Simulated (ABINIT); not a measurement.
```xyz
4
Lattice="4.2200 0.0000 0.0000 0.0000 4.2200 0.0000 0.0000 0.0000 4.2200" Properties=species:S:1:pos:R:3 pbc="T T T"
Ta    0.0000    0.0000    0.0000
Ta    2.1100    2.1100    0.0000
Ta    2.1100    0.0000    2.1100
Ta    0.0000    2.1100    2.1100
```

Space group Fm-3m.

Computed with Kohn-Sham DFT of a periodic cell, PBE, JTH PAW PBE v2.0 (ABINIT).

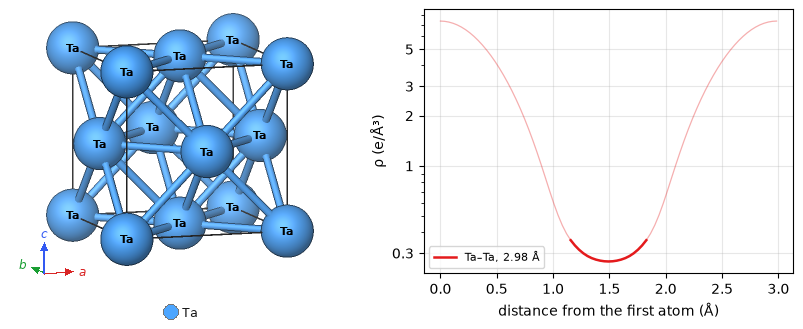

Ta. Valence electron density along straight lines between neighbouring atoms. Thin, pale parts lie inside the atomic spheres. The structure is drawn too.

In a PAW calculation such maps are meaningful between the atoms, not at the nuclei.

**What can be read from the curves?**

Ta–Ta (2.98 Å): the density is about 0.27 e/Å³ at the midpoint.

A run of the PBE single point behind this needed 5.9 s on one thread of Arm Neoverse V2. Launch command: `abinit run.abi > log 2>&1`. The host was shared, so the time is rough.
